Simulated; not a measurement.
# Run report: HfO2, single-point calculation

- system: HfO2 (P4mm, 12 atoms in the cell)
- method: DFT LDA, scalar-relativistic, plane waves, PAW, no spin polarisation

The structure derives from an entry of the Crystallography Open Database. It belongs to a series of runs on one base structure; here: the crystal opened by -0.15 A across the cut. Figures and captions count atoms from 1; the log counts them from 0 in places.

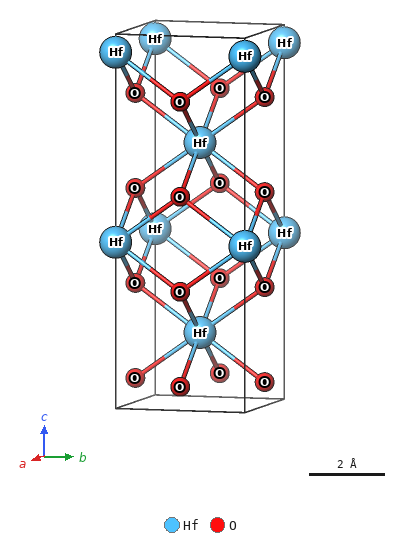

*The structure as given in the input (ball-and-stick view of the cell of the calculation, seen slightly off an axis).*

### Input
```yaml
crystal:
  lattice:
    - [-2.5575, -2.5575, 0.0]
    - [2.5575, -2.5575, 0.0]
    - [0.0, 0.0, 10.08]
  atoms:
    - { symbol: Hf, position: [0.0, 0.0, 0.9514508929] }
    - { symbol: Hf, position: [0.5, 0.5, 0.1902901786] }
    - { symbol: Hf, position: [0.0, 0.0, 0.4440104167] }
    - { symbol: Hf, position: [0.5, 0.5, 0.6977306548] }
    - { symbol: O, position: [0.5, 0.0, 0.0634300595] }
    - { symbol: O, position: [0.0, 0.5, 0.3171502976] }
    - { symbol: O, position: [0.5, 0.0, 0.5708705357] }
    - { symbol: O, position: [0.0, 0.5, 0.8245907738] }
    - { symbol: O, position: [0.5, 0.0, 0.3171502976] }
    - { symbol: O, position: [0.0, 0.5, 0.5708705357] }
    - { symbol: O, position: [0.5, 0.0, 0.8245907738] }
    - { symbol: O, position: [0.0, 0.5, 0.0634300595] }
basis:
  ecutwfc: 420
kpoints:
  mp_grid: { grid: [6, 6, 3] }
hamiltonian:
  xc: lda
scf:
  occupations: { method: gaussian, width: 0.05 }
output:
  forces: true
  stress: true
  eigenvalues: true
  write_density: true
  write_potential: true
  elf: true
  volumetric_format: npy
```

Command:
```bash
dft run input.yaml --threads 2 --pin off --max-ram 5120MiB --backend cpu --events-out ev --progress --plain --runs-dir out
```

### Output
```
Engine: dft, aarch64-unknown-linux-gnu
Pseudopotentials: kind: paw
Pseudopotential: Hf, paw, valence charge 26, recommended cutoff 420 eV (normal), Hf.paw
Pseudopotential: O, paw, valence charge 6, recommended cutoff 420 eV (normal), O.paw
Functional definition: SPW92
  exchange = slater_x
  correlation = pw_c
Crystal: 12 atoms, lattice volume = 131.863 Å³
Basis set: ecut = 420 eV, 2561 PW (Γ)
Bands: 92, of which v1, the nominal top of the filled ones, is band 76 counted from 1 (75 counted from 0)
Symmetry: 8 space group operations
Space group: P4mm (ITA 99), of the structure as read, at distance tolerance 5.1e-5 Å
k-points: 20 of 108 (time reversal used)
Non-local potential: Hf, projectors of the file, l = 0: 3, l = 1: 2, l = 2: 2, l = 3: 3
Non-local potential: O, projectors of the file, l = 0: 2, l = 1: 2, l = 2: 1
PAW form: soft (Blöchl's): semilocal exchange-correlation on the pseudo side does not see the compensation charge
PAW frozen core: Hf, regenerated for the run's functional, and the local potential with it (the file was generated under x = pbe(κ = 0.804, μ = 0.2195149727645171), c = pbe(β = 0.06672455060314922))
PAW frozen core: O, regenerated for the run's functional, and the local potential with it (the file was generated under x = pbe(κ = 0.804, μ = 0.2195149727645171), c = pbe(β = 0.06672455060314922))
PAW one-centre angular grid: Hf, 590 points (default); XC on 64 Gauss nodes
PAW one-centre angular grid: O, 110 points (default); XC on 64 Gauss nodes
Initial density: superposition of atomic densities (neutral atoms: chi_scale 0, normalization atom), corrected by the library's trained network
Initial wavefunctions: pseudopotential atomic-orbital guess
Functional: x = slater, c = lda
SCF iter   1: F=—  HF=-66371.510501 eV  |F-HF|=—  |Δ(HF+E_count)|=         —  Δρ=1.87e-2  dr2=4.16e-1  ethr=1.77e-3  ⟨swp⟩=5.6  Hψ=5724  notcnv=0  defer=34
preconditioner: auto → Resta (q_TF=auto, 2.794 Å⁻¹)  ε∞=5.7  [insulator: Δε(μ)=2.844 eV  Ē_g=17.952 eV  σ=0.050 eV  W_gap=1.00  n_scr=56 (ndim 8)  ℏωp=38.8 eV  f_vac=0.065  D(μ)=0.00/eV (n_scr^D=0)  ε∞_Penn≈5.7]
SCF iter   2: F=—  HF=-66371.408747 eV  |F-HF|=—  |Δ(HF+E_count)|=   1.02e-1  Δρ=4.67e-3  dr2=9.40e-3  ethr=2.74e-4  ⟨swp⟩=2.0  Hψ=3369  notcnv=0  defer=158
SCF iter   3: F=—  HF=-66371.406154 eV  |F-HF|=—  |Δ(HF+E_count)|=   2.59e-3  Δρ=2.38e-3  dr2=3.50e-3  ethr=6.18e-6  ⟨swp⟩=2.0  Hψ=2817  notcnv=0  defer=158
SCF iter   4: F=—  HF=-66371.405943 eV  |F-HF|=—  |Δ(HF+E_count)|=   2.11e-4  Δρ=1.09e-3  dr2=9.95e-4  ethr=2.31e-6  ⟨swp⟩=2.9  Hψ=3644  notcnv=0  defer=158
SCF iter   5: F=—  HF=-66371.405175 eV  |F-HF|=—  |Δ(HF+E_count)|=   7.68e-4  Δρ=2.43e-4  dr2=6.57e-5  ethr=6.55e-7  ⟨swp⟩=2.1  Hψ=2848  notcnv=0  defer=158
SCF iter   6: F=—  HF=-66371.405125 eV  |F-HF|=—  |Δ(HF+E_count)|=   4.96e-5  Δρ=5.45e-5  dr2=4.67e-6  ethr=4.33e-8  ⟨swp⟩=2.0  Hψ=3166  notcnv=0  defer=158
SCF iter   7: F=—  HF=-66371.405123 eV  |F-HF|=—  |Δ(HF+E_count)|=   1.72e-6  Δρ=3.33e-5  dr2=1.32e-6  ethr=3.07e-9  ⟨swp⟩=2.0  Hψ=3182  notcnv=0  defer=158
SCF iter   8: F=-66371.405123 eV  HF=-66371.405123 eV  |F-HF|=8.64e-9  |Δ(HF+E_count)|=   3.32e-7  Δρ=7.25e-6  dr2=6.82e-8  ethr=6.58e-11  ⟨swp⟩=12.3  Hψ=14620  notcnv=0
SCF 1 converged in 8 iterations: F = -66371.405123 eV  dr2 = 6.82e-8
  greatest PAW one-centre occupation: 0.999 electrons in one spin orbital (limit 2), on the Hf atom at site 0 (counted from 0), in its partial waves of l = 3
```

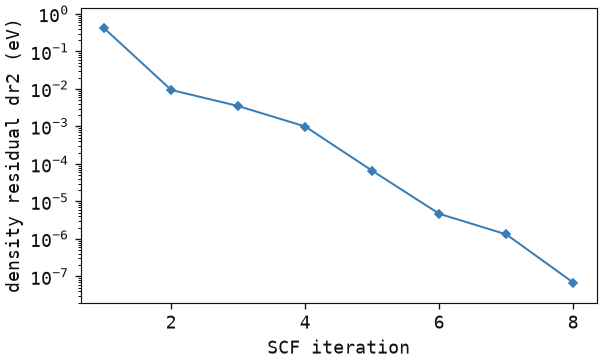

*Convergence of the self-consistent field: density residual dr2 against the SCF iteration.*

The residual falls at every step.

```
SCF converged after 8 iterations
Free energy (F): -66371.405123 eV
Harris-Foulkes:  -66371.405123 eV  (|F-HF|=8.64e-9)
Internal energy: -66371.405123 eV  (E = F + TS)
E sigma→0 (E₀):  -66371.405123 eV
Fermi energy:    17.130658 eV
--- Per-component energies (eV) ---
  E_band       = 118.946750
  E_kinetic    = 3072.423838
  E_local      = -23170.829843  (includes V_loc(G=0)·N_el)
  E_nonlocal   = -4528.437930
  E_hartree    = 10586.705112
  E_xc         = -1768.020666
  E_vxc        = -1809.743969  (∫ρ·V_xc dr)
  E_paw        = -27914.013751  (= ΣΔE_a)
  E_vpaw       = 5382.097026  (= ΣTr[D̂ρ^β])
  E_aug_tail   = 0.020297  (compensation charges beyond the density's cutoff)
  E_ewald      = -22659.856521
  E_core_change = 10.604342  (= ΣΔE_core)
  E_smearing   = -0.000000  (= −TS)
  E_closure    = 0.000000  (closes the sum)
  Σ components = -66371.405123   (vs F -66371.405123, Δ=0.00e0)
--- Forces (eV/Å), atoms counted from 1 ---
  atom   1  Hf     0.00000000     0.00000000    -2.35352950
  atom   2  Hf    -0.00000000     0.00000000     0.82164784
  atom   3  Hf    -0.00000000     0.00000000     0.60232101
  atom   4  Hf     0.00000000    -0.00000000     0.48025828
  atom   5  O      0.00000000     0.00000000     1.49500320
  atom   6  O      0.00000000     0.00000000    -0.25025052
  atom   7  O      0.00000000     0.00000000    -0.29804922
  atom   8  O      0.00000000     0.00000000    -0.72204775
  atom   9  O      0.00000000    -0.00000000    -0.25025052
  atom  10  O      0.00000000    -0.00000000    -0.29804922
  atom  11  O      0.00000000    -0.00000000    -0.72204775
  atom  12  O      0.00000000    -0.00000000     1.49500320
  max |Σ_I F_I| component: 9.05e-6 eV/Å
--- Stress (GPa, compression-positive) ---
      -15.028206       0.000000      -0.000000
        0.000000     -15.028206      -0.000000
       -0.000000       0.000000      -8.563881
  P = ⅓ Tr σ = -12.8734 GPa (-128.734 kbar)
--- Band table (eV; the first three rows and the last of 20) ---
  k-point 0: bands = ["-45.9546", "-45.6695", "-45.4101", "-45.3687", "-14.7913", "-14.5703", "-14.5703", "-14.4375", "-14.2795", "-14.2748", "-14.2748", "-14.0597", "-14.0494", "-14.0494", "-13.9901", "-13.9901", "-3.1415", "-2.1707", "-1.8753", "-1.5746", "-0.8961", "-0.7805", "-0.5790", "0.0182", "4.0841", "4.0841", "4.0999", "4.1175", "4.1175", "4.1190", "4.1860", "4.3681", "4.3681", "4.3848", "4.4011", "4.4011", "4.4034", "4.4856", "4.6276", "4.6276", "4.6407", "4.6604", "4.6604", "4.6629", "4.6986", "4.6986", "4.7196", "4.7246", "4.7366", "4.7367", "4.7367", "4.8814", "8.8221", "9.9079", "9.9079", "9.9830", "10.6151", "10.6151", "10.8690", "10.8690", "11.2133", "11.5384", "12.0015", "12.0015", "12.2525", "12.5853", "13.6520", "13.6520", "14.4226", "14.4226", "14.7528", "14.7528", "14.9602", "15.0344", "15.0344", "15.5681", "18.8201", "18.8913", "19.1299", "19.6913", "19.7144", "19.8432", "19.8833", "20.7084", "20.9213", "21.9672", "23.1960", "23.3116", "23.3116", "23.3799", "23.8929", "23.8929"]
  k-point 1: bands = ["-45.9546", "-45.6695", "-45.4101", "-45.3687", "-14.7889", "-14.5703", "-14.5703", "-14.4556", "-14.2749", "-14.2749", "-14.2529", "-14.0707", "-14.0490", "-14.0490", "-13.9905", "-13.9905", "-3.0589", "-2.4993", "-1.5606", "-1.4947", "-0.9817", "-0.9187", "-0.4580", "-0.0320", "4.0841", "4.0841", "4.0996", "4.1175", "4.1175", "4.1190", "4.1860", "4.3681", "4.3681", "4.3844", "4.4011", "4.4011", "4.4034", "4.4856", "4.6276", "4.6276", "4.6410", "4.6604", "4.6604", "4.6629", "4.6986", "4.6986", "4.7172", "4.7298", "4.7366", "4.7367", "4.7367", "4.8724", "9.1191", "9.9361", "9.9361", "10.1145", "10.2647", "10.4220", "10.4220", "11.1963", "11.1963", "11.2257", "11.7678", "11.7678", "12.8497", "13.7718", "13.8263", "13.8263", "14.3090", "14.3437", "14.3437", "14.7227", "14.7227", "15.0402", "15.0402", "15.0596", "18.9367", "18.9396", "19.2682", "19.4277", "19.5506", "19.8284", "20.1833", "20.5803", "21.3126", "22.2882", "22.3717", "23.2988", "23.2988", "23.4450", "23.7443", "23.7443"]
  k-point 2: bands = ["-45.9535", "-45.6685", "-45.4089", "-45.3677", "-14.7715", "-14.6426", "-14.5660", "-14.4278", "-14.3443", "-14.2719", "-14.2462", "-14.1227", "-14.0457", "-14.0441", "-14.0437", "-13.9917", "-2.9098", "-2.0674", "-1.7933", "-1.5253", "-0.9285", "-0.8085", "-0.6194", "-0.1284", "4.0856", "4.0898", "4.1004", "4.1119", "4.1166", "4.1194", "4.1736", "4.3696", "4.3740", "4.3850", "4.3956", "4.4012", "4.4029", "4.4679", "4.6291", "4.6333", "4.6417", "4.6551", "4.6604", "4.6623", "4.7000", "4.7003", "4.7155", "4.7185", "4.7303", "4.7337", "4.7397", "4.8393", "9.1307", "10.0840", "10.0960", "10.3234", "10.7019", "10.7406", "10.9133", "10.9341", "11.5272", "11.6610", "11.8665", "12.0369", "12.4060", "12.7096", "13.3310", "13.6038", "13.9870", "14.0402", "14.3090", "14.4182", "14.5293", "14.6560", "14.9841", "15.4390", "19.1173", "19.2847", "19.3767", "19.7877", "19.9256", "19.9307", "20.0517", "20.6933", "21.5981", "22.0472", "22.4579", "22.5586", "23.0718", "23.4317", "23.9876", "24.0171"]
  k-point 19: bands = ["-45.9462", "-45.6613", "-45.4015", "-45.3601", "-14.8167", "-14.8167", "-14.6263", "-14.4942", "-14.4942", "-14.3340", "-14.3041", "-14.3041", "-14.1582", "-14.1582", "-14.1261", "-14.0761", "-1.5159", "-1.5159", "-1.1881", "-1.1881", "-0.9143", "-0.9143", "-0.6588", "-0.6588", "4.0983", "4.0983", "4.1025", "4.1042", "4.1042", "4.1241", "4.1241", "4.3819", "4.3828", "4.3862", "4.3873", "4.3873", "4.4083", "4.4083", "4.6417", "4.6425", "4.6463", "4.6472", "4.6472", "4.6670", "4.6670", "4.6997", "4.7000", "4.7092", "4.7131", "4.7131", "4.7508", "4.7508", "8.8541", "8.9560", "9.5531", "9.5547", "10.9745", "11.0395", "11.7852", "11.7898", "11.9276", "11.9276", "12.4020", "12.4020", "13.2240", "13.3738", "13.3738", "13.5634", "13.9081", "13.9458", "13.9458", "14.1600", "15.0005", "15.2914", "15.4408", "15.5765", "18.8127", "19.2070", "19.6563", "19.7996", "20.4726", "20.5031", "20.6974", "20.8536", "21.7235", "21.7235", "22.0387", "22.0387", "22.5941", "22.5941", "23.0353", "23.1357"]
```

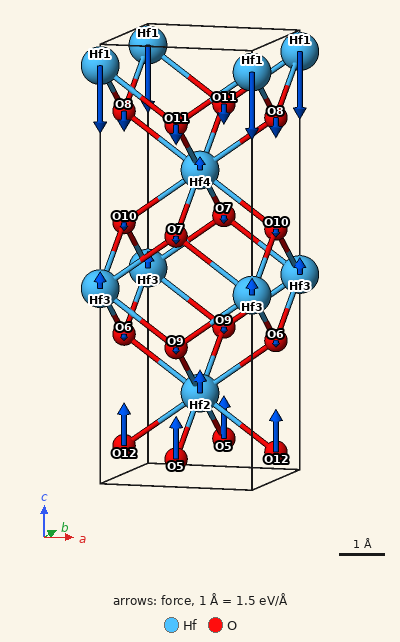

*Forces on the atoms as blue arrows (ball-and-stick view of the cell of the calculation, seen slightly off an axis; atoms are numbered from 1 in the order of the input).*

The largest act on Hf1 (2.35 eV/Å); O5, O12 (1.50 eV/Å); Hf2 (0.82 eV/Å); O8, O11 (0.72 eV/Å). The geometry is not a stationary point of this energy.

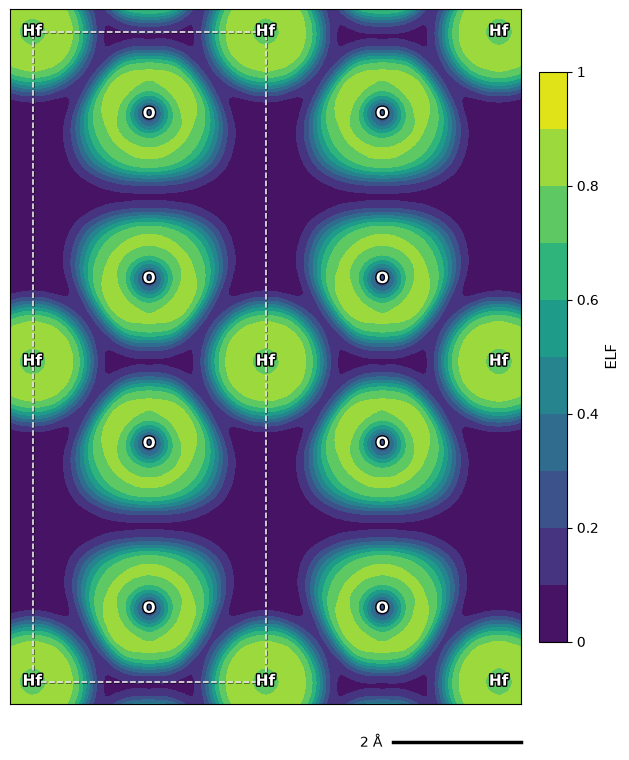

*Electron localisation function on the (100) plane of the conventional cell.*

Atoms in the plane: Hf and O. Hf–O (2.13 Å): the ELF peaks at about 0.85 in the valence shell of O, 0.6 Å from its nucleus, and drops to about 0.20 between the two atoms. Hf–O (2.21 Å): the ELF peaks at about 0.85 in the valence shell of O, 0.6 Å from its nucleus, and drops to about 0.15 between the two atoms. The strong features right at Hf lie inside the PAW spheres (semicore, d or f shells) and say nothing about bonding. Core electrons are frozen (PAW), so the fields are smoothed inside the atomic spheres.

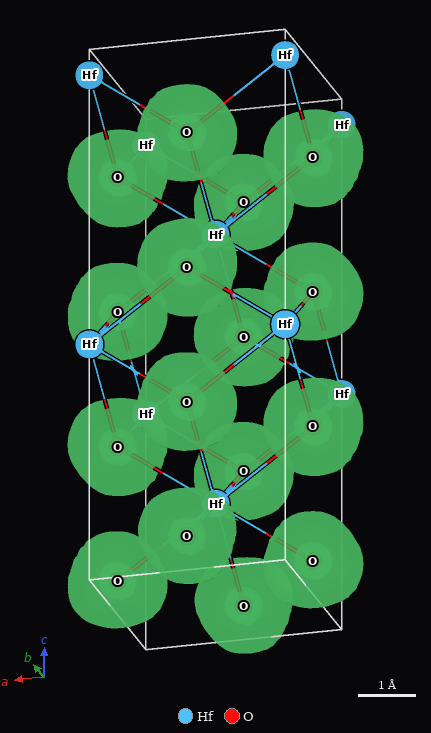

*Isosurface of the ELF at 0.65 (green), seen at an oblique angle. Core shells and regions of very low density are left out. Sticks mark near contacts. The outline is the cell set on symmetry axes.*

Values along the shortest contacts: Hf–O (2.13 Å): the ELF peaks at about 0.85 in the valence shell of O, 0.6 Å from its nucleus, and drops to about 0.20 between the two atoms. Hf–O (2.21 Å): the ELF peaks at about 0.85 in the valence shell of O, 0.6 Å from its nucleus, and drops to about 0.15 between the two atoms.

### Key numbers

| quantity | value |
| --- | --- |
| outcome | converged |
| space group (tolerance 0.01 Å) | P4mm (99) |
| electrons treated | 152 |
| free energy | −66371.4051 eV |
| Fermi energy | 17.131 eV |
| gap on the k-point mesh | 3.08 eV |
| pressure | −12.87 GPa |
| largest force (length of the vector) | 2.354 eV/Å |
| hardware | 2 threads of Arm Neoverse V1, 24 GiB of memory available, shared host |
| wall time | 21 s (CPU time 41 s) |
| peak memory | 0.49 GiB |

Spin–orbit coupling is left out, which matters for Hf. The cell is under a tension of 12.9 GPa at this level, so it is not at its equilibrium volume.
